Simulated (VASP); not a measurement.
## WS2 (Tungstenite): the relaxed cell at several levels

Which functional gives the lattice of WS2 (Tungstenite) as experiment finds it, and is a dearer one worth its cost? The levels: LDA, PBEsol, PBE, r2SCAN, PBE + D3(BJ), r2SCAN + rVV10, PBEsol + D3(BJ) and AM05. The start is a cell from a database of measured crystal structures.

Main program and level: VASP 6.6.1; LDA; plane waves and PAW (W, S), in the first sound run; inputs show where later runs differ.

**Measured values to reproduce.**

For WS2, 2H (bulk), “Extraordinary room-temperature photoluminescence in WS2 monolayers” (2012, arxiv:1208.1325) quotes earlier work: lattice constant a 3.1532 Å [literature value]; lattice constant c 12.323 Å [literature value].

## Step 1: Set-up

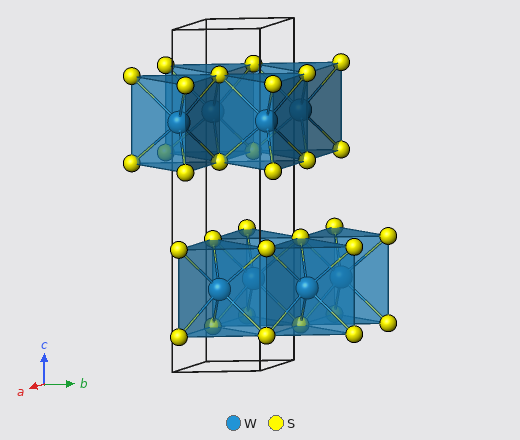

Start, viewed slightly off an axis; tungsten blue, sulfur yellow. 2×2×1 cells are drawn. Some periodic images of atoms are drawn too.

Structure file:

```xyz
6
Lattice="3.1532 0.0000 0.0000 -1.5766 2.7308 0.0000 0.0000 0.0000 12.3230" Properties=species:S:1:pos:R:3 pbc="T T T"
W     0.0000    1.8205    3.0808
W     1.5766    0.9103    9.2423
S     0.0000    1.8205    7.6711
S     1.5766    0.9103    1.5096
S     0.0000    1.8205   10.8134
S     1.5766    0.9103    4.6519
```

## Step 2: Relaxation with LDA

The start need not lie at this functional's minimum. ISIF = 3 frees volume, shape and positions, and EDIFFG sets the threshold on forces and stress at which the search stops. LDA, the lowest rung, knows the local density alone.

INCAR reads:

```
SYSTEM = WS2
PREC = Accurate
ENCUT = 520
EDIFF = 1E-06
NELM = 100
ISMEAR = -1
SIGMA = 0.05
LREAL = .FALSE.
ALGO = Normal
GGA = CA
NBANDS = 24
LASPH = .TRUE.
LORBIT = 11
LWAVE = .FALSE.
LCHARG = .FALSE.
KPAR = 4
IBRION = 2
NSW = 60
ISIF = 3
EDIFFG = -0.01
```

POSCAR reads:

```
WS2
1.0
    3.1532000000      0.0000000000      0.0000000000
   -1.5766000000      2.7307513032      0.0000000000
    0.0000000000      0.0000000000     12.3230000000
W S
2 4
Direct
    0.3333333333      0.6666666667      0.2500000000
    0.6666666667      0.3333333333      0.7500000000
    0.3333333333      0.6666666667      0.6225000000
    0.6666666667      0.3333333333      0.1225000000
    0.3333333333      0.6666666667      0.8775000000
    0.6666666667      0.3333333333      0.3775000000
```

KPOINTS reads:

```
Automatic mesh
0
Gamma
10 10 3
0 0 0
```

The projector-augmented-wave data sets are W and S (PBE family, release 64).

On the command line:

```
$ mpirun -np 4 vasp_std
```

What it wrote:

```text
[banner, memory and clock lines left out]
running    4 mpi-ranks, on    1 nodes
 distrk:  each k-point on    1 cores,    4 groups
 distr:  one band on    1 cores,    1 groups

 POSCAR found type information on POSCAR W S
 POSCAR found :  2 types and       6 ions
|                                                                             |
|               ----> ADVICE to this user running VASP <----                  |
|                                                                             |
|     You enforced a specific xc type in the INCAR file but a different       |
|     [... a line on the potential file left out ...]
|     I HOPE YOU KNOW WHAT YOU ARE DOING!                                     |
|                                                                             |

 LDA part: xc-table for (Slater(with rela. corr.)+CA(PZ))
 , standard interpolation
 POSCAR, INCAR and KPOINTS ok, starting setup
 FFT: planning ... GRIDC
 FFT: planning ... GRID_SOFT
 FFT: planning ... GRID
 WAVECAR not read
 entering main loop
       N       E                     dE             d eps       ncg     rms          rms(c)
DAV:   1     0.182416199717E+03    0.18242E+03   -0.16239E+04  1344   0.133E+03
DAV:   2    -0.406295044425E+02   -0.22305E+03   -0.21568E+03  1856   0.287E+02
DAV:   3    -0.552308235931E+02   -0.14601E+02   -0.14512E+02  1800   0.706E+01
DAV:   4    -0.555166656274E+02   -0.28584E+00   -0.28530E+00  1816   0.111E+01
DAV:   5    -0.555232830078E+02   -0.66174E-02   -0.66145E-02  1880   0.151E+00    0.427E+01
DAV:   6    -0.532017746159E+02    0.23215E+01   -0.10226E+01  2024   0.160E+01    0.187E+01
DAV:   7    -0.529113491470E+02    0.29043E+00   -0.36908E+00  1816   0.107E+01    0.944E+00
DAV:   8    -0.527520134544E+02    0.15934E+00   -0.50178E-01  1880   0.467E+00    0.142E+00
DAV:   9    -0.527454946318E+02    0.65188E-02   -0.81111E-02  1912   0.153E+00    0.560E-01
DAV:  10    -0.527436613443E+02    0.18333E-02   -0.15151E-02  1912   0.714E-01    0.334E-01
DAV:  11    -0.527435567347E+02    0.10461E-03   -0.16295E-03  1912   0.237E-01    0.123E-01
DAV:  12    -0.527434952584E+02    0.61476E-04   -0.28669E-04  1872   0.113E-01    0.611E-02
DAV:  13    -0.527434932187E+02    0.20397E-05   -0.28941E-05  1904   0.281E-02    0.905E-03
DAV:  14    -0.527434927877E+02    0.43097E-06   -0.26937E-06  1520   0.903E-03
   1 F= -.52743493E+02 E0= -.52743492E+02  d E =-.527435E+02
 curvature:   0.00 expect dE= 0.000E+00 dE for cont linesearch  0.000E+00
 trial: gam= 0.00000 g(F)=  0.132E-01 g(S)=  0.111E+00 ort = 0.000E+00 (trialstep = 0.100E+01)
 search vector abs. value=  0.124E+00
 bond charge predicted
       N       E                     dE             d eps       ncg     rms          rms(c)
DAV:   1    -0.528615398987E+02   -0.11805E+00   -0.70900E+00  1400   0.154E+01    0.607E+00
DAV:   2    -0.527039030889E+02    0.15764E+00   -0.35817E-01  1544   0.341E+00    0.417E+00
DAV:   3    -0.526518148576E+02    0.52088E-01   -0.13761E-01  1560   0.178E+00    0.816E-01
DAV:   4    -0.526504239590E+02    0.13909E-02   -0.44511E-03  1664   0.416E-01    0.439E-01
DAV:   5    -0.526503575283E+02    0.66431E-04   -0.92304E-04  1664   0.171E-01    0.193E-01
DAV:   6    -0.526502433255E+02    0.11420E-03   -0.47092E-04  1664   0.115E-01    0.541E-02
DAV:   7    -0.526502399981E+02    0.33274E-05   -0.34092E-05  1776   0.357E-02    0.217E-02
DAV:   8    -0.526502399996E+02   -0.15402E-08   -0.22779E-06  1272   0.949E-03
   2 F= -.52650240E+02 E0= -.52650239E+02  d E =0.932528E-01
[... from here on, the cycles between the ionic steps are left out ...]
   3 F= -.52762050E+02 E0= -.52762050E+02  d E =-.185576E-01
   4 F= -.52762053E+02 E0= -.52762052E+02  d E =-.185598E-01
   5 F= -.52763596E+02 E0= -.52763596E+02  d E =-.154362E-02
   6 F= -.52763597E+02 E0= -.52763596E+02  d E =-.154396E-02
   7 F= -.52763846E+02 E0= -.52763846E+02  d E =-.249966E-03
   8 F= -.52764305E+02 E0= -.52764304E+02  d E =-.708007E-03
   9 F= -.52763957E+02 E0= -.52763956E+02  d E =-.360053E-03
  10 F= -.52764384E+02 E0= -.52764383E+02  d E =-.787667E-03
  11 F= -.52764444E+02 E0= -.52764443E+02  d E =-.593275E-04
  12 F= -.52764606E+02 E0= -.52764605E+02  d E =-.221993E-03
  13 F= -.52764861E+02 E0= -.52764861E+02  d E =-.477299E-03
 curvature:  -1.34 expect dE=-0.118E-02 dE for cont linesearch -0.123E-03
 ZBRENT: increasing intervall
 opt :   0.5064  next Energy=   -52.765088 (dE=-0.703E-03)
 bond charge predicted
       N       E                     dE             d eps       ncg     rms          rms(c)
DAV:   1    -0.527664524754E+02   -0.15903E-02   -0.13684E-01  1344   0.175E+00    0.426E-01
DAV:   2    -0.527654524083E+02    0.10001E-02   -0.76806E-03  1368   0.598E-01    0.193E-01
DAV:   3    -0.527652210135E+02    0.23139E-03   -0.38066E-04  1720   0.110E-01    0.118E-01
DAV:   4    -0.527650870215E+02    0.13399E-03   -0.51240E-04  1368   0.975E-02    0.322E-02
DAV:   5    -0.527650843447E+02    0.26768E-05   -0.36778E-05  1928   0.379E-02    0.250E-02
DAV:   6    -0.527650843193E+02    0.25433E-07   -0.58446E-06  1672   0.145E-02
  14 F= -.52765084E+02 E0= -.52765083E+02  d E =-.700119E-03
 curvature:  -2.46 expect dE=-0.134E-03 dE for cont linesearch -0.140E-04
 trial: gam=-0.06500 g(F)=  0.383E-05 g(S)=  0.504E-04 ort = 0.377E-03 (trialstep = 0.120E+00)
 search vector abs. value=  0.111E-03
 reached required accuracy - stopping structural energy minimisation
```

Run time: 4.4 min. Hardware: 4 MPI ranks of AMD EPYC 7R43, shared host; peak memory 0.8 GiB.

The logs omit lines about the potential files and the build; timing stands in the text.

Parts of OUTCAR (step 2):

```text
ion  position               nearest neighbor table
   1  0.333  0.667  0.250-   4 2.40   6 2.40   4 2.40   6 2.40   4 2.40   6 2.40
   2  0.667  0.333  0.750-   3 2.40   5 2.40   3 2.40   5 2.40   3 2.40   5 2.40
   3  0.333  0.667  0.623-   2 2.40   2 2.40   2 2.40
   4  0.667  0.333  0.123-   1 2.40   1 2.40   1 2.40
   5  0.333  0.667  0.877-   2 2.40   2 2.40   2 2.40
   6  0.667  0.333  0.377-   1 2.40   1 2.40   1 2.40

  LATTYP: Found a hexagonal cell.
 ALAT       =     3.1532000000
 C/A-ratio  =     3.9080933655

 Subroutine GETGRP returns: Found 24 space group operations
 (whereof 12 operations were pure point group operations)

The static configuration has the point symmetry D_3d.
 The point group associated with its full space group is D_6h.

 Found     28 irreducible k-points:

   k-points           NKPTS =     28   k-points in BZ     NKDIM =     28   number of bands    NBANDS=     24

   dimension x,y,z NGX =    24 NGY =   24 NGZ =   96
   dimension x,y,z NGXF=    48 NGYF=   48 NGZF=  192

   ENCUT  =  520.0 eV  38.22 Ry    6.18 a.u.   5.86  5.86 22.91*2*pi/ulx,y,z

   NELECT =      36.0000    total number of electrons

 k-points in reciprocal lattice and weights: Automatic mesh
   0.00000000  0.00000000  0.00000000       0.003
   0.10000000 -0.00000000  0.00000000       0.020
   0.20000000 -0.00000000  0.00000000       0.020
   0.30000000 -0.00000000  0.00000000       0.020
   0.40000000  0.00000000  0.00000000       0.020
   0.50000000 -0.00000000  0.00000000       0.010
   0.10000000  0.10000000  0.00000000       0.020
   0.20000000  0.10000000  0.00000000       0.040
   0.30000000  0.10000000  0.00000000       0.040
[...]
0.40000000  0.20000000  0.33333333       0.040
   0.30000000  0.30000000  0.33333333       0.040

 average (electrostatic) potential at core
       1 -39.1959       2 -39.1959       3 -85.3956       4 -85.3956       5 -85.3956
       6 -85.3956

 E-fermi :   6.9387

 k-point     1 :       0.0000    0.0000    0.0000
  band No.  band energies     occupation
    ...
     14       4.3127      2.00000
     15       4.3127      2.00000
     16       5.1054      2.00000
     17       5.1333      2.00000
     18       6.5260      1.99948
     19       8.8653      0.00000
     20       8.8653      0.00000
     21       8.8787      0.00000
     22       8.8787      0.00000
     23       8.9241      0.00000
    ...

 k-point     2 :       0.1000   -0.0000    0.0000
  band No.  band energies     occupation
    ...
     14       4.0469      2.00000
     15       4.3056      2.00000
     16       5.1634      2.00000
     17       5.2791      2.00000
     18       6.1822      2.00000
     19       8.6101      0.00000
     20       8.7204      0.00000
     21       8.7488      0.00000
     22       8.8191      0.00000
     23       8.8436      0.00000
    ...

 k-point     3 :       0.2000   -0.0000    0.0000
  band No.  band energies     occupation
    ...
     14       3.6425      2.00000
     15       4.0604      2.00000
     16       4.9634      2.00000
     17       5.0580      2.00000
     18       5.3178      2.00000
     19       7.8869      0.00000
     20       8.4460      0.00000
     21       8.7285      0.00000
     22       8.7461      0.00000
     23       8.8006      0.00000
    ...

  Total       -0.0556682     -0.0556682     -0.0087510      0.0000000     -0.0000000      0.0000000
  in kB       -0.8635275     -0.8635275     -0.1357466      0.0000000     -0.0000000      0.0000000
  external PRESSURE =      -0.6209339 kB  Pullay stress =       0.0000000 kB

  energy-cutoff  :      520.00
  volume of cell :      103.29
      direct lattice vectors                 reciprocal lattice vectors
     3.130911639 -0.000000000 -0.000000000     0.319395791  0.184403246  0.000000000
    -1.565455819  2.711449016  0.000000000     0.000000000  0.368806492  0.000000000
    -0.000000000 -0.000000000 12.166593620     0.000000000 -0.000000000  0.082192274

 POSITION                                       TOTAL-FORCE (eV/Angst)
 -----------------------------------------------------------------------------------
     -0.00000      1.80763      3.04165        -0.000000     -0.000000     -0.000000
      1.56546      0.90382      9.12495        -0.000000     -0.000000     -0.000000
     -0.00000      1.80763      7.55928         0.000000      0.000000     -0.004454
      1.56546      0.90382      1.47599        -0.000000      0.000000     -0.004454
     -0.00000      1.80763     10.69061         0.000000     -0.000000      0.004454
      1.56546      0.90382      4.60731        -0.000000     -0.000000      0.004454
 -----------------------------------------------------------------------------------
    total drift:                               -0.000000      0.000000     -0.000000

  FREE ENERGIE OF THE ION-ELECTRON SYSTEM (eV)
  ---------------------------------------------------
  free  energy   TOTEN  =       -52.7650843193 eV

  energy  without entropy=      -52.7650822244  energy(sigma->0) =      -52.76508327

 reached required accuracy - stopping structural energy minimisation

 total charge
# of ion       s       p       d       tot
------------------------------------------
    1        0.567   0.728   4.410   5.705
    2        0.567   0.728   4.410   5.705
    3        1.350   2.343   0.000   3.693
    4        1.350   2.343   0.000   3.693
    5        1.350   2.343   0.000   3.693
    6        1.350   2.343   0.000   3.693
--------------------------------------------------
tot          6.534  10.827   8.819  26.180

[... 3 further parts left out ...]
```

CONTCAR:

```
WS2
   1.00000000000000
     3.1309116389973477   -0.0000000000000000   -0.0000000000000000
    -1.5654558194986739    2.7114490163632614    0.0000000000000000
    -0.0000000000000000   -0.0000000000000000   12.1665936201967622
  W               S
     2     4
Direct
     0.3333333332999970    0.6666666667000030    0.2500000000000000
     0.6666666667000030    0.3333333332999970    0.7500000000000000
     0.3333333332999970    0.6666666667000030    0.6213146351114777
     0.6666666667000030    0.3333333332999970    0.1213146351114778
     0.3333333332999970    0.6666666667000030    0.8786853648885223
     0.6666666667000030    0.3333333332999970    0.3786853648885222
```

This run has no spin polarisation, although W can carry a moment. The gap is read on the k-mesh alone, so it is an upper bound where the band edges lie off the mesh. The bonds form layers, held to each other by dispersion, which LDA lacks; its overbinding stands in for it by accident. The PAW data sets were made with PBE, though LDA sets exist; this is a small mismatch. The data set W keeps the semicore shell frozen, which is cheaper and a little less accurate. The run keeps the 24 symmetry operations of its start, so it cannot find a distortion of lower symmetry.

The steps of the relaxation:

```
step  energy less that of the first step (eV)  largest force (eV/Å)  pressure (GPa)  volume (Å³)
   1                                   0.0000                0.2616           -3.23       106.11
   2                                   0.0933                1.0378            8.33       100.73
   3                                  -0.0186                0.0900           -0.18       104.51
   4                                  -0.0186                0.0978           -0.11       104.48
   5                                  -0.0201                0.0269           -0.02       104.15
   6                                  -0.0201                0.0281           -0.01       104.16
   7                                  -0.0204                0.0164           -0.09       104.11
   8                                  -0.0208                0.0181           -0.33       103.97
   9                                  -0.0205                0.0866           -0.80       103.69
  10                                  -0.0209                0.0369           -0.47       103.89
  11                                  -0.0210                0.0351           -0.45       103.86
  12                                  -0.0211                0.0295           -0.39       103.78
  13                                  -0.0214                0.0186           -0.28       103.62
  14                                  -0.0216                0.0045           -0.06       103.29
```

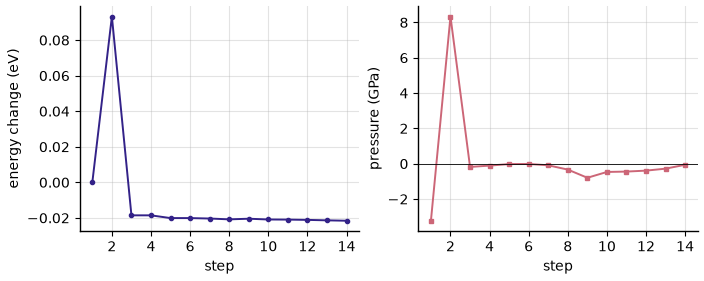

Energy and pressure along the relaxation.

```
conventional cell, symmetrised  before   after  change
                         a (Å)   3.153   3.131  -0.7 %
                         b (Å)   3.153   3.131  -0.7 %
                         c (Å)  12.323  12.167  -1.3 %
              volume (Å³/atom)   17.68   17.21  -2.7 %
```

The atoms that moved most (Å, as changes of fractional coordinates times the final cell):

```
atom     dx     dy      dz  length
  S3  0.000  0.000  -0.014   0.014
  S5  0.000  0.000   0.014   0.014
  S6  0.000  0.000   0.014   0.014
  S4  0.000  0.000  -0.014   0.014
```

The relaxed structure:

```
W S
1.0
     3.13091    0.00000    0.00000
    -1.56546    2.71145    0.00000
     0.00000    0.00000   12.16659
W S
2 4
Direct
  0.33333 0.66667 0.25000
  0.66667 0.33333 0.75000
  0.33333 0.66667 0.62131
  0.66667 0.33333 0.12131
  0.33333 0.66667 0.87869
  0.66667 0.33333 0.37869
```

This step gave:

| Property | Result |
| --- | --- |
| electrons | 36 |
| bands | 24 |
| irreducible k-points | 28 |
| symmetry operations | 24 |
| free energy (TOTEN) | -52.7651 eV |
| Fermi energy | 6.939 eV |
| pressure | -0.06209 GPa |
| metallic | no |
| valence top at k | 0, 0, 0 |
| conduction bottom at k | 0.2, 0.2, 0 |
| least direct gap at k | 0.3, 0.3, 0 |
| SCF cycles over all ionic steps | 93 |
| gap on the k-mesh | 0.9250 eV |
| least direct gap on the k-mesh | 2.209 eV |

It ends with a largest force of 0.004 eV/Å and a pressure of -0.06 GPa. The volume lies -2.7 % from that of the database's start, which holds the thermal and zero-point expansion of its experiment. The conventional cell has a = 3.131 and c = 12.167 Å.

(Continued in part 2 of 4.)

[Lines on the potential files, build, host, timing and source positions are cut from VASP's logs without a mark.]

[Logs are printed without paths, hosts, clocks, repeated set-up lines and the standing remarks that a program may print on its own settings, such as how far it seeks lower states.]

[Hosts, paths, dates, database ids (printed as entryN), source tags and the programs' standing remarks are cut or masked in the printed files.]

[A measured line is paired with the nearest computed mode of its activity, which favours agreement.]

[In band tables of VASP the shares of atoms and orbitals are scaled to a sum of 1 inside the atoms' spheres.]
